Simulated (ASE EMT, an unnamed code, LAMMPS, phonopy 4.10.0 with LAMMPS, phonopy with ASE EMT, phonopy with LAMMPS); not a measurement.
# AlCu (Pm-3m): interatomic potentials against DFT phonons, part 3 of 5

Aim: how well do published interatomic potentials give the phonons of AlCu (Pm-3m)?

unnamed code; DFT LDA, scalar-relativistic, plane waves, PAW (first level; the others are named where they enter).

So far, highest frequency (cm⁻¹): step 8 (force constants by phonopy, LAMMPS angular-dependent …) 455.

### Step 11. Three-phonon scattering, LAMMPS angular-dependent potential (AlCu) (own cell)

Level of this step: angular-dependent potential (AlCu) interatomic potential (LAMMPS).

Heat is carried by phonons until they scatter; pairs of atoms within 4.5 Å are displaced together for the third-order constants that set the scattering.

The input, kappa.py:

```python
import os
import numpy as np
from ase.io import read, write
from ase.calculators.lammpslib import LAMMPSlib
import json
from ase import Atoms
from phono3py import Phono3py
from phonopy.interface.calculator import read_crystal_structure

def calculator(label):
    return LAMMPSlib(lmpcmds=['pair_style adp', 'pair_coeff * * AlCu.adp Al Cu'],
                     atom_types={'Al': 1, 'Cu': 2}, lammps_header=['units metal', 'atom_style atomic', 'atom_modify map array sort 0 0'], log_file=label + '.lammps', keep_alive=True)

def forces_on(cells, stem):
    out = []
    for i, c in enumerate(cells):
        if c is None:
            out.append(np.zeros((natoms, 3)))
            continue
        atoms = Atoms(c.symbols, cell=c.cell, scaled_positions=c.scaled_positions, pbc=True)
        atoms.calc = calculator(stem)
        f = atoms.get_forces()
        out.append(f - f.mean(axis=0))
    return np.array(out)

cell, info = read_crystal_structure('POSCAR', interface_mode='vasp')
ph3 = Phono3py(cell, supercell_matrix=[4, 4, 4], primitive_matrix='P')
ph3.generate_displacements(distance=0.03, cutoff_pair_distance=4.5)
cells = ph3.supercells_with_displacements
natoms = len(ph3.supercell)
print(sum(c is not None for c in cells), 'displaced supercells of', natoms, 'atoms', flush=True)
ph3.forces = forces_on(cells, 'disp')
ph3.produce_fc3()
ph3.produce_fc2()
ph3.symmetrize_fc3()
ph3.symmetrize_fc2()
ph3.mesh_numbers = [13, 13, 13]
ph3.init_phph_interaction()
ph3.run_thermal_conductivity(temperatures=[100, 200, 300, 400, 600, 800], is_isotope=True)
tc = ph3.thermal_conductivity
for t, k in zip(tc.temperatures, tc.kappa[0]):
    print(f'T {t:5.0f} K  kappa (xx yy zz yz xz xy)', np.round(k, 3), 'W/mK')
json.dump(dict(kappa=tc.kappa[0].tolist(), freq=tc.frequencies.tolist(), gamma=tc.gamma[0, 2].tolist(), mode_kappa=tc.mode_kappa[0, 2, :, :, :3].mean(-1).tolist(),
               velocity=np.linalg.norm(tc.group_velocities, axis=-1).tolist(), points=int(tc.grid_weights.sum()), cells=sum(c is not None for c in cells)), open('kappa.json', 'w'))
```

The input, POSCAR:

```
Al Cu
 1.0000000000000000
     2.8428435999999992    0.0000000000000000    0.0000000000000000
     0.0000000000000000    2.8428435999999992    0.0000000000000000
     0.0000000000000000    0.0000000000000000    2.8428435999999992
 Al  Cu 
   1   1
Direct
  0.0000000000000000  0.0000000000000000  0.0000000000000000
  0.5000000000000000  0.5000000000000000  0.5000000000000000
```

The run is started by

```bash
$ OMP_NUM_THREADS=2 python kappa.py
```

The log of the run:

```text
62 displaced supercells of 128 atoms
T   100 K  kappa (xx yy zz yz xz xy) [179.776 179.776 179.776  -0.      0.      0.   ] W/mK
T   200 K  kappa (xx yy zz yz xz xy) [72.537 72.537 72.537 -0.     0.     0.   ] W/mK
T   300 K  kappa (xx yy zz yz xz xy) [46.451 46.451 46.451 -0.     0.     0.   ] W/mK
T   400 K  kappa (xx yy zz yz xz xy) [34.482 34.482 34.482 -0.     0.     0.   ] W/mK
T   600 K  kappa (xx yy zz yz xz xy) [22.916 22.916 22.916 -0.     0.     0.   ] W/mK
T   800 K  kappa (xx yy zz yz xz xy) [17.207 17.207 17.207 -0.     0.     0.   ] W/mK
```

Worked out from the results:

```
lattice thermal conductivity at 300 K               : 46.45 W/(m K)
mean free path below which half the heat is carried : 347 nm
```

Relaxation-time approximation, tetrahedra, natural isotopes. Table of lattice thermal conductivity, xx by temperature:

| temperature (K) | lattice thermal conductivity, xx (W/(m K)) |
| --- | --- |
| 100 | 180 |
| 200 | 72.5 |
| 300 | 46.5 |
| 400 | 34.5 |
| 600 | 22.9 |
| 800 | 17.2 |

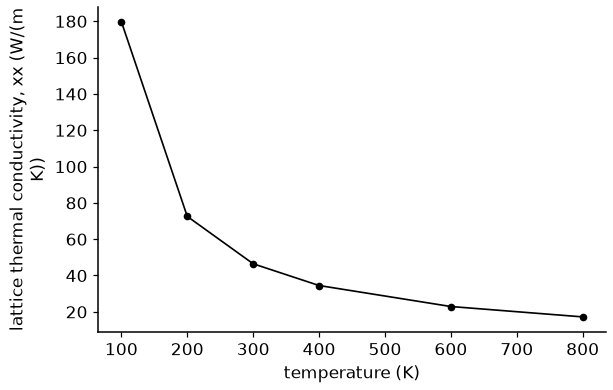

Lattice thermal conductivity, xx against temperature.

The cumulative conductivity at 300 K (mean of xx, yy, zz) by wavenumber:

| wavenumber (cm⁻¹) | cumulative conductivity at 300 K (mean of xx, yy, zz) (W/(m K)) |
| --- | --- |
| 25 | 0 |
| 50 | 1.43 |
| 75 | 6.04 |
| 100 | 10.5 |
| 125 | 34.3 |
| 150 | 38.7 |
| 175 | 43 |
| 200 | 44.9 |
| 225 | 45.7 |
| 250 | 45.8 |
| 275 | 45.8 |
| 300 | 45.8 |
| 325 | 45.8 |
| 350 | 45.8 |
| 375 | 46.0 |
| 400 | 46.2 |
| 425 | 46.3 |
| 450 | 46.4 |

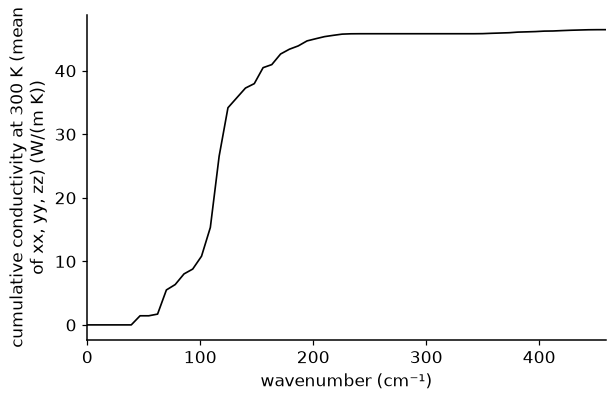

Cumulative conductivity at 300 K (mean of xx, yy, zz), plotted against wavenumber.

Three-phonon scattering, over irreducible modes of the mesh. Lifetimes at 300 K:

| from (cm⁻¹) | to (cm⁻¹) | median lifetime (ps) |
| --- | --- | --- |
| 38 | 76 | 12.2 |
| 76 | 114 | 19.2 |
| 114 | 151 | 10.8 |
| 151 | 189 | 2.94 |
| 189 | 227 | 1.2 |
| 227 | 265 | 2.13 |
| 341 | 379 | 0.926 |
| 379 | 417 | 0.596 |
| 417 | 454 | 0.662 |

Above 300 K the conductivity falls as T^-1.01, as three-phonon scattering should give. Half of the heat at 300 K travels in modes with free paths under 347 nm. In this metal it is the lattice part alone; electrons, which carry most of the heat and also scatter phonons, are left out.

### Step 12. Relaxing the cell, LAMMPS analytic bond order (AlCu)

A level has its own equilibrium cell, which is sought here; levels that aren't relaxed below take the first one's cell. A fitted potential has no electrons, so forces cost next to nothing and the supercell can be larger; its curvature is only as good as its fit.

This step: analytic bond order (AlCu) interatomic potential (LAMMPS 22 Jul 2025).

The input, relax.py:

```python
import os
import numpy as np
from ase.io import read, write
from ase.calculators.lammpslib import LAMMPSlib
from ase.constraints import FixSymmetry
from ase.optimize import BFGS
from ase.filters import FrechetCellFilter

def calculator(label):
    return LAMMPSlib(lmpcmds=['pair_style bop', 'pair_coeff * * AlCu.bop.table Al Cu', 'comm_modify cutoff 14.7'],
                     atom_types={'Al': 1, 'Cu': 2}, lammps_header=['units metal', 'atom_style atomic', 'atom_modify map array sort 0 0'], log_file=label + '.lammps', keep_alive=True)

atoms = read('POSCAR')
atoms.set_constraint(FixSymmetry(atoms, symprec=1e-3))
atoms.calc = calculator('relax')
opt = BFGS(FrechetCellFilter(atoms), trajectory='relax.traj')
if not opt.run(fmax=0.002, steps=80):
    raise RuntimeError('relaxation not converged')
print('cell', atoms.cell.cellpar().round(4), 'volume per atom', round(atoms.get_volume() / len(atoms), 4))
```

The input, POSCAR:

```
Al Cu
 1.0000000000000000
     2.9224858520123549   -0.0000000000000000    0.0000000000000000
    -0.0000000000000000    2.9224858520123549    0.0000000000000000
     0.0000000000000000    0.0000000000000000    2.9224858520123549
 Al  Cu 
   1   1
Direct
  0.0000000000000000  0.0000000000000000 -0.0000000000000000
  0.5000000000000000  0.5000000000000000  0.5000000000000000
```

The run is started by

```bash
$ python relax.py
```

The log of the run:

```text
[clock times left out]
Step          Energy          fmax
BFGS:    0       -6.665163        0.753174
BFGS:    1       -6.687163        0.610454
BFGS:    2       -6.730240        0.026259
BFGS:    3       -6.730327        0.001636
cell [ 3.0098  3.0098  3.0098 90.     90.     90.    ] volume per atom 13.6322
```

The steps of the relaxation:

| step | energy less that of the first step (eV) | volume (Å³) |
| --- | --- | --- |
| 1 | 0.0000 | 24.96 |
| 2 | -0.0220 | 25.37 |
| 3 | -0.0651 | 27.18 |
| 4 | -0.0652 | 27.26 |

| conventional cell, symmetrised | before | after | change |
| --- | --- | --- | --- |
| a (Å) | 2.922 | 3.010 | +3.0 % |
| b (Å) | 2.922 | 3.010 | +3.0 % |
| c (Å) | 2.922 | 3.010 | +3.0 % |
| volume (Å³/atom) | 12.48 | 13.63 | +9.2 % |

The relaxed structure:

```xyz
2
Lattice="3.0098 0.0000 0.0000 0.0000 3.0098 0.0000 0.0000 0.0000 3.0098" Properties=species:S:1:pos:R:3 pbc="T T T"
Al    0.0000    0.0000    0.0000
Cu    1.5049    1.5049    1.5049
```

Numbers from this step:

* volume per atom: 13.63 Å³

Its volume is 9.2 % above that of the first level.

### Step 13. Displaced cells, LAMMPS analytic bond order (AlCu) (own cell)

The input, forces.py:

```python
import os
import numpy as np
from ase.io import read, write
from ase.calculators.lammpslib import LAMMPSlib
from glob import glob

def calculator(label):
    return LAMMPSlib(lmpcmds=['pair_style bop', 'pair_coeff * * AlCu.bop.table Al Cu', 'comm_modify cutoff 14.7'],
                     atom_types={'Al': 1, 'Cu': 2}, lammps_header=['units metal', 'atom_style atomic', 'atom_modify map array sort 0 0'], log_file=label + '.lammps', keep_alive=True)

forces = []
for name in sorted(glob('POSCAR-*')):
    atoms = read(name, format='vasp')
    atoms.calc = calculator(name.replace('POSCAR', 'disp'))
    forces.append(atoms.get_forces())
    print(name, 'energy', round(atoms.get_potential_energy(), 6), 'eV  largest force', round(float(abs(forces[-1]).max()), 5), 'eV/A', flush=True)
np.save('forces.npy', np.array(forces))
```

The input, POSCAR:

```
Al Cu
 1.0000000000000000
     3.0097579999999984    0.0000000000000000    0.0000000000000000
     0.0000000000000000    3.0097579999999984    0.0000000000000000
     0.0000000000000000    0.0000000000000000    3.0097579999999984
 Al  Cu 
   1   1
Direct
  0.0000000000000000  0.0000000000000000  0.0000000000000000
  0.5000000000000000  0.5000000000000000  0.5000000000000000
```

The input, displace.py:

```python
import phonopy
from phonopy.interface.calculator import read_crystal_structure, write_supercells_with_displacements

cell, info = read_crystal_structure('POSCAR', interface_mode='vasp')
ph = phonopy.Phonopy(cell, supercell_matrix=[4, 4, 4], primitive_matrix='P')
ph.generate_displacements(distance=0.03)
write_supercells_with_displacements('vasp', ph.supercell, ph.supercells_with_displacements)
ph.save('phonopy_disp.yaml')
print(len(ph.supercells_with_displacements), 'displaced supercells of', len(ph.supercell), 'atoms')
```

The run is started by

```bash
$ python displace.py
$ python forces.py
```

The log of the run:

```text
POSCAR-001 energy -430.737857 eV  largest force 0.20414 eV/A
POSCAR-002 energy -430.739031 eV  largest force 0.12586 eV/A
```

The largest force components lie between 0.13 and 0.20 eV/Å.

### Step 14. From forces to phonons, LAMMPS analytic bond order (AlCu) (own cell)

The input, phonons.py:

```python
import numpy as np
import phonopy

ph = phonopy.load('phonopy_disp.yaml', produce_fc=False, is_nac=False)
f = np.load('forces.npy')
ph.forces = f - f.mean(axis=1, keepdims=True)
ph.produce_force_constants()
ph.symmetrize_force_constants()
ph.run_mesh([4, 4, 4], is_gamma_center=True)
for q, w, x in zip(ph.mesh.qpoints, ph.mesh.weights, ph.mesh.frequencies):
    print('q', np.round(q, 4), 'weight', w, 'THz', np.round(x, 3))
ph.run_mesh([15, 15, 15], is_gamma_center=True)
ph.run_thermal_properties(temperatures=[100, 300], cutoff_frequency=0.05)
for t, F, S, C in zip(*ph.thermal_properties.thermal_properties):
    print(f'T {t:.0f} K  F {F:.3f} kJ/mol  S {S:.3f} J/K/mol  Cv {C:.3f} J/K/mol')
```

The run is started by

```bash
$ python phonons.py
```

The log of the run:

```text
q [0. 0. 0.] weight 1 THz [-0.    -0.    -0.     7.282  7.282  7.282]
q [0.25 0.   0.  ] weight 6 THz [2.625 2.711 2.711 6.828 6.828 8.125]
q [-0.5  0.   0. ] weight 3 THz [3.565 4.596 4.596 5.837 5.837 8.877]
q [0.25 0.25 0.  ] weight 12 THz [-1.136  3.28   3.775  6.435  7.726  8.997]
q [-0.5   0.25  0.  ] weight 12 THz [1.677 2.435 4.131 5.796 8.554 9.786]
q [-0.5 -0.5  0. ] weight 3 THz [-1.314 -1.314  3.611  5.78  10.194 10.194]
q [0.25 0.25 0.25] weight 8 THz [2.531 2.531 2.692 8.112 8.643 8.643]
q [-0.5   0.25  0.25] weight 12 THz [1.788 1.989 4.143 8.102 8.554 9.952]
q [-0.5  -0.5   0.25] weight 6 THz [2.59  2.59  3.84  8.075 9.995 9.995]
q [-0.5 -0.5 -0.5] weight 1 THz [4.127 4.127 4.127 9.706 9.706 9.706]
T 100 K  F 5.477 kJ/mol  S 23.858 J/K/mol  Cv 28.002 J/K/mol
T 300 K  F -3.895 kJ/mol  S 65.349 J/K/mol  Cv 44.542 J/K/mol
```

Numbers from this step:

* share of modes beyond 3i cm⁻¹ on the dense interpolated mesh: 0.0292
* lowest frequency on the path: -43.84 cm⁻¹
* highest optical zone-centre mode (no LO-TO term): 242.9 cm⁻¹
* lowest optical zone-centre mode: 242.9 cm⁻¹
* lowest mode on the q mesh (acoustic ones at the zone centre apart): -43.84 cm⁻¹

No LO-TO term; unit eigenvectors of the mass-weighted matrix. The modes at Γ (shares of kinetic energy by element, %):

| mode | frequency (cm⁻¹) | symmetry | Al % | Cu % |
| --- | --- | --- | --- | --- |
| 1 | 0.0 | T1u | 30 | 70 |
| 2 | 0.0 | T1u | 30 | 70 |
| 3 | 0.0 | T1u | 30 | 70 |
| 4 | 242.9 | T1u | 70 | 30 |
| 5 | 242.9 | T1u | 70 | 30 |
| 6 | 242.9 | T1u | 70 | 30 |

Frequencies (cm⁻¹) at each irreducible wavevector; negative means imaginary. Frequencies by wavevector:

| q (fractions) | star | mode 1 | mode 2 | mode 3 | mode 4 | mode 5 | mode 6 |
| --- | --- | --- | --- | --- | --- | --- | --- |
| 0 0 0 | 1 | 0 | 0 | 0 | 242.9 | 242.9 | 242.9 |
| 0.25 0 0 | 6 | 87.56 | 90.44 | 90.44 | 227.8 | 227.8 | 271 |
| -0.5 0 0 | 3 | 118.9 | 153.3 | 153.3 | 194.7 | 194.7 | 296.1 |
| 0.25 0.25 0 | 12 | -37.9 | 109.4 | 125.9 | 214.6 | 257.7 | 300.1 |
| -0.5 0.25 0 | 12 | 55.94 | 81.23 | 137.8 | 193.3 | 285.3 | 326.4 |
| -0.5 -0.5 0 | 3 | -43.84 | -43.84 | 120.4 | 192.8 | 340 | 340 |
| 0.25 0.25 0.25 | 8 | 84.42 | 84.42 | 89.81 | 270.6 | 288.3 | 288.3 |
| -0.5 0.25 0.25 | 12 | 59.63 | 66.34 | 138.2 | 270.3 | 285.3 | 332 |
| -0.5 -0.5 0.25 | 6 | 86.39 | 86.39 | 128.1 | 269.3 | 333.4 | 333.4 |
| -0.5 -0.5 -0.5 | 1 | 137.7 | 137.7 | 137.7 | 323.8 | 323.8 | 323.8 |

Phonopy, no LO-TO term. Phonon branches along the path, in cm⁻¹:

| point | branch 1 | branch 2 | branch 3 | branch 4 | branch 5 | branch 6 |
| --- | --- | --- | --- | --- | --- | --- |
| Γ | 0 | 0 | 0 | 243 | 243 | 243 |
| X | 119 | 153 | 153 | 195 | 195 | 296 |
| M | -44 | -44 | 120 | 193 | 340 | 340 |
| Γ | 0 | 0 | 0 | 243 | 243 | 243 |
| R | 138 | 138 | 138 | 324 | 324 | 324 |
| X | 119 | 153 | 153 | 195 | 195 | 296 |
| jump to R | 138 | 138 | 138 | 324 | 324 | 324 |
| M | -44 | -44 | 120 | 193 | 340 | 340 |

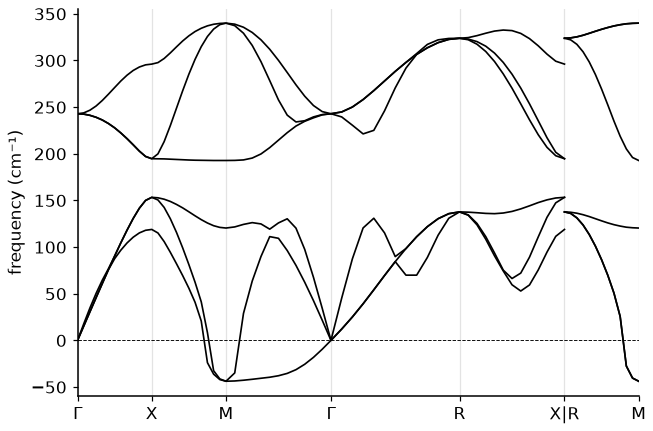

Phonon branches along the path.

The phonon density of states has structure finer than the step of the table below, so its rows give means over 25 cm⁻¹, whole bins alone (the curve runs from -53.7 to 360 cm⁻¹). Peaks (cm⁻¹: height): Al 45.1: 0.00417, 201.1: 0.0152, 221.9: 0.0221, 242.8: 0.0208, 266.2: 0.0172, 305.2: 0.0247, 328.6: 0.0336; Cu 68.5: 0.0234, 128.3: 0.0543.

Phonopy on the run's constants, 19x19x19 mesh, Gaussian sigma 3.0 cm-1. The phonon density of states by wavenumber; means over each step; values in 1/cm⁻¹/cell:

| wavenumber (cm⁻¹) | Al | Cu |
| --- | --- | --- |
| -25 | 9.6e-4 | 0.00407 |
| 0 | 5.1e-4 | 0.00207 |
| 25 | 0.00157 | 0.00630 |
| 50 | 0.00325 | 0.0149 |
| 75 | 0.00332 | 0.0185 |
| 100 | 0.00258 | 0.0164 |
| 125 | 0.00203 | 0.0357 |
| 150 | 2.3e-4 | 0.00652 |
| 175 | 4.4e-5 | 4.0e-7 |
| 200 | 0.0102 | 7.9e-4 |
| 225 | 0.0180 | 0.00280 |
| 250 | 0.0147 | 0.00229 |
| 275 | 0.0142 | 0.00214 |
| 300 | 0.0191 | 0.00262 |
| 325 | 0.0274 | 0.00372 |

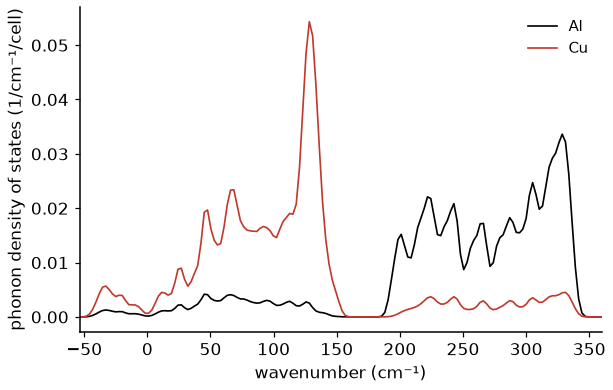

Phonon density of states, plotted against wavenumber.

The thermal lines of the log leave the imaginary modes out and are not taken as results.

The highest optical mode at Γ goes from 259 cm⁻¹ in the first level to 243 cm⁻¹, in a cell 9.2 % larger, which alone would push it that way. The lowest mode on the 4×4×4 mesh, acoustic ones at Γ apart, is imaginary, 44i cm⁻¹.

### Step 15. Side by side: unnamed-code LDA and LAMMPS analytic bond order (AlCu) (own cell)

Numbers from this step:

```yaml
root_mean_square_difference: 15.7 cm⁻¹
largest_difference: 15.7 cm⁻¹
root_mean_square_difference_on_the_path: 31.3 cm⁻¹
largest_difference_on_the_path: 103.7 cm⁻¹
```

Optical modes, paired by symmetry label. Frequencies side by side, by row:

| q (reciprocal lattice) | mode | unnamed-code LDA (cm⁻¹) | LAMMPS analytic bond order (AlCu) (own cell) (cm⁻¹) |
| --- | --- | --- | --- |
| 0 0 0 | 4 | 258.6 | 242.9 |
| 0 0 0 | 5 | 258.6 | 242.9 |
| 0 0 0 | 6 | 258.6 | 242.9 |

Lines: unnamed-code LDA. The phonon branches at the labelled points (cm⁻¹):

| point | branch 1 | branch 2 | branch 3 | branch 4 | branch 5 | branch 6 |
| --- | --- | --- | --- | --- | --- | --- |
| Γ | 0 | 0 | 0 | 259 | 259 | 259 |
| X | 133 | 133 | 158 | 235 | 235 | 336 |
| M | 59 | 59 | 160 | 243 | 328 | 328 |
| Γ | 0 | 0 | 0 | 259 | 259 | 259 |
| R | 109 | 109 | 109 | 289 | 289 | 289 |
| X | 133 | 133 | 158 | 235 | 235 | 336 |
| R | 109 | 109 | 109 | 289 | 289 | 289 |
| M | 59 | 59 | 160 | 243 | 328 | 328 |

The same for LAMMPS analytic bond order (AlCu) (own cell):

(Unchanged from step 14.)

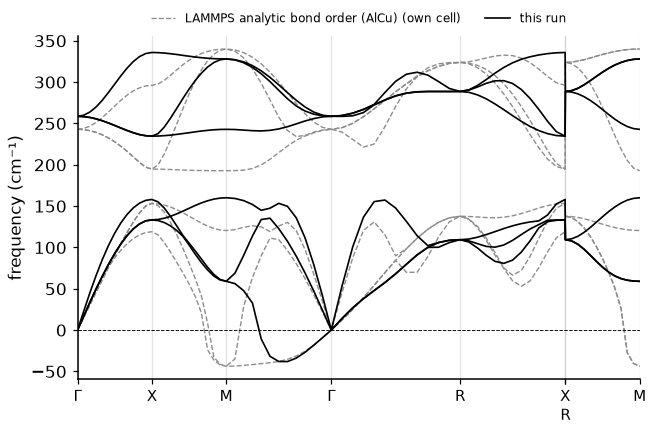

Phonon branches along the path; dashed: LAMMPS analytic bond order (AlCu) (own cell).

Differences on the mesh leave out the acoustic modes at Γ and count each listed wavevector once.

The two meshes share Γ alone, where the optical modes differ by 15.7 cm⁻¹ at most; along the path, away from Γ and branch by branch, the interpolated bands part by up to 104 cm⁻¹.

### Step 16. The level's own cell, LAMMPS EAM (Cai and Ye, AlCu)

A level has its own equilibrium cell, which is sought here; levels that aren't relaxed below take the first one's cell. A fitted potential has no electrons, so forces cost next to nothing and the supercell can be larger; its curvature is only as good as its fit.

This step: EAM (Cai and Ye, AlCu) interatomic potential (LAMMPS 22 Jul 2025).

relax.py: that of step 12 with these lines changed.

```diff
@@ -9,3 +9,3 @@
 def calculator(label):
-    return LAMMPSlib(lmpcmds=['pair_style bop', 'pair_coeff * * AlCu.bop.table Al Cu', 'comm_modify cutoff 14.7'],
+    return LAMMPSlib(lmpcmds=['pair_style eam/alloy', 'pair_coeff * * AlCu.eam.alloy Al Cu'],
                      atom_types={'Al': 1, 'Cu': 2}, lammps_header=['units metal', 'atom_style atomic', 'atom_modify map array sort 0 0'], log_file=label + '.lammps', keep_alive=True)
```

The input, POSCAR:

```
Al Cu
 1.0000000000000000
     2.9224858520123549   -0.0000000000000000    0.0000000000000000
    -0.0000000000000000    2.9224858520123549    0.0000000000000000
     0.0000000000000000    0.0000000000000000    2.9224858520123549
 Al  Cu 
   1   1
Direct
  0.0000000000000000  0.0000000000000000 -0.0000000000000000
  0.5000000000000000  0.5000000000000000  0.5000000000000000
```

The run is started by

```bash
$ python relax.py
```

The log of the run:

```text
[clock times left out]
Step          Energy          fmax
BFGS:    0       -7.110469        1.112316
BFGS:    1       -7.156817        0.834525
BFGS:    2       -7.220435        0.099215
BFGS:    3       -7.221479        0.009260
BFGS:    4       -7.221488        0.000155
cell [ 3.0277  3.0277  3.0277 90.     90.     90.    ] volume per atom 13.8773
```

Relaxation path:

| step | energy less that of the first step (eV) | volume (Å³) |
| --- | --- | --- |
| 1 | 0.0000 | 24.96 |
| 2 | -0.0463 | 25.56 |
| 3 | -0.1100 | 27.46 |
| 4 | -0.1110 | 27.73 |
| 5 | -0.1110 | 27.75 |

| conventional cell, symmetrised | before | after | change |
| --- | --- | --- | --- |
| a (Å) | 2.922 | 3.028 | +3.6 % |
| b (Å) | 2.922 | 3.028 | +3.6 % |
| c (Å) | 2.922 | 3.028 | +3.6 % |
| volume (Å³/atom) | 12.48 | 13.88 | +11.2 % |

The relaxed structure:

```cif
data_structure
_symmetry_space_group_name_H-M 'P 1'
_symmetry_Int_Tables_number 1
_cell_length_a 3.0277
_cell_length_b 3.0277
_cell_length_c 3.0277
_cell_angle_alpha 90.000
_cell_angle_beta 90.000
_cell_angle_gamma 90.000
_cell_volume 27.75
loop_
_atom_site_label
_atom_site_type_symbol
_atom_site_fract_x
_atom_site_fract_y
_atom_site_fract_z
_atom_site_occupancy
Al1 Al 0.00000 0.00000 0.00000 1
Cu2 Cu 0.50000 0.50000 0.50000 1
```

Numbers from this step:

```
volume per atom : 13.88 Å³
```

Its volume is 11.2 % above that of the first level.

### Step 17. Forces on displaced supercells, LAMMPS EAM (Cai and Ye, AlCu) (own cell)

forces.py: that of step 13 with these lines changed.

```diff
@@ -7,3 +7,3 @@
 def calculator(label):
-    return LAMMPSlib(lmpcmds=['pair_style bop', 'pair_coeff * * AlCu.bop.table Al Cu', 'comm_modify cutoff 14.7'],
+    return LAMMPSlib(lmpcmds=['pair_style eam/alloy', 'pair_coeff * * AlCu.eam.alloy Al Cu'],
                      atom_types={'Al': 1, 'Cu': 2}, lammps_header=['units metal', 'atom_style atomic', 'atom_modify map array sort 0 0'], log_file=label + '.lammps', keep_alive=True)
```

The input, POSCAR:

```
Al Cu
 1.0000000000000000
     3.0276901999999981    0.0000000000000000    0.0000000000000000
     0.0000000000000000    3.0276901999999981    0.0000000000000000
     0.0000000000000000    0.0000000000000000    3.0276901999999981
 Al  Cu 
   1   1
Direct
  0.0000000000000000  0.0000000000000000  0.0000000000000000
  0.5000000000000000  0.5000000000000000  0.5000000000000000
```

displace.py is that of step 13.

The run is started by

```bash
$ python displace.py
$ python forces.py
```

The log of the run:

```text
POSCAR-001 energy -462.172651 eV  largest force 0.1721 eV/A
POSCAR-002 energy -462.172954 eV  largest force 0.15188 eV/A
```

The largest force components lie between 0.15 and 0.17 eV/Å.

[end of part 3 of 5]

[Host names and launcher messages were left out of these logs when they were recorded.]

[Logs are printed without paths, hosts, clocks, repeated set-up lines and the standing remarks that a program may print on its own settings, such as how far it seeks lower states.]

[Hosts, paths, dates, database ids (printed as entryN), source tags and the programs' standing remarks are cut or masked in the printed files.]
